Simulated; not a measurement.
## Sb (R-3m, 2 atoms in the cell): energy less the reference against strain, fitted and tested on a withheld row

System: Sb (R-3m, 2 atoms in the cell), 2 Sb in the cell. From the study “Sb (R-3m, 2 atoms in the cell) under biaxial strain in the (0001) plane, that of a and b”.

Method: DFT PBEsol, scalar-relativistic, plane waves, PAW; PAW set soft_1. Settings shared by all rows: cutoff 420 eV, 12×12×12 k-mesh. Spin-orbit coupling is left out, which can matter for the heavy elements here. The PAW files were made for PBE; the program adapts parts of them to the functional of the run, but their partial waves stay those of PBE, an approximation that was not tested in this session. Only the zone centre was solved, so an instability at another wavevector cannot show here.

Stress is positive in compression; energies are extrapolated to zero smearing, and E0 is that at rest; the edges not held and the atoms are relaxed in each cell; all runs use 12×12×12 k points and Methfessel-Paxton smearing of 0.2 eV.

The table, with one value held back:

| strain (%) | energy less the reference (meV/atom) |
| --- | --- |
| -4 | 24.10 |
| -3 | 14.35 |
| -2 | 6.86 |
| -1 | 1.88 |
| 0 | 0.00 |
| 1 | 1.94 |
| 2 | 7.56 |
| 3 | ? |
| 4 | 28.99 |

**Question.** What energy less the reference should the row at strain = 3 % hold? Fit a suitable law to the other rows.

**Law.** Counted from rest, the energy starts with the square of the strain, and a cubic term holds the first anharmonic part. In symbols, E = c2 x² + c3 x³, x in %, with energy less the reference in meV/atom.

**Fit.** Least squares on 7 rows gives c2 = 1.6733 and c3 = 0.03732.

| strain (%) | computed | fit | computed − fit |
| --- | --- | --- | --- |
| -4 | 24.10 | 24.384 | -0.284 |
| -3 | 14.35 | 14.052 | 0.298 |
| -2 | 6.86 | 6.395 | 0.465 |
| -1 | 1.88 | 1.636 | 0.244 |
| 1 | 1.94 | 1.711 | 0.229 |
| 2 | 7.56 | 6.992 | 0.568 |
| 4 | 28.99 | 29.161 | -0.171 |

The cubic term is positive, so stretching costs more than compression of the same size.

**Prediction.** At strain = 3 % the law predicts 16.067 meV/atom. The computed value is 16.65 meV/atom, 0.583 above the prediction. The row lies between fitted rows, so this is an interpolation. The miss is 1.7 times the rms residual of the fit, 0.349.

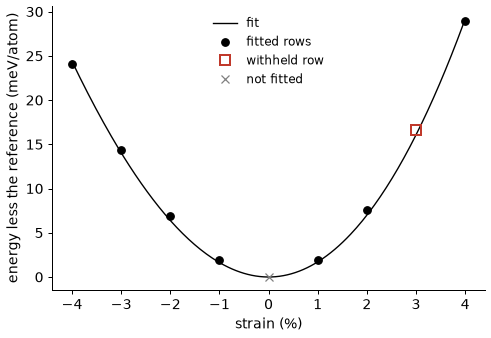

The rows, the fitted law and the withheld row.

Wall times in the study that this comes from, which may hold more runs than are used here (PBEsol, Sb, 2 atoms, k-mesh 12×12×12, cutoff 420 eV), all on 4 threads of Intel Xeon at 2.50GHz (Skylake/Cascade Lake), shared host:

| run | runs | wall time |
| --- | --- | --- |
| cell relaxation | 10 | 34 to 49 s each |
| DFPT phonons | 9 | 74 s to 2 min each |

[Hosts, paths, dates, database ids (printed as entryN), source tags and the programs' standing remarks are cut or masked in the printed files.]
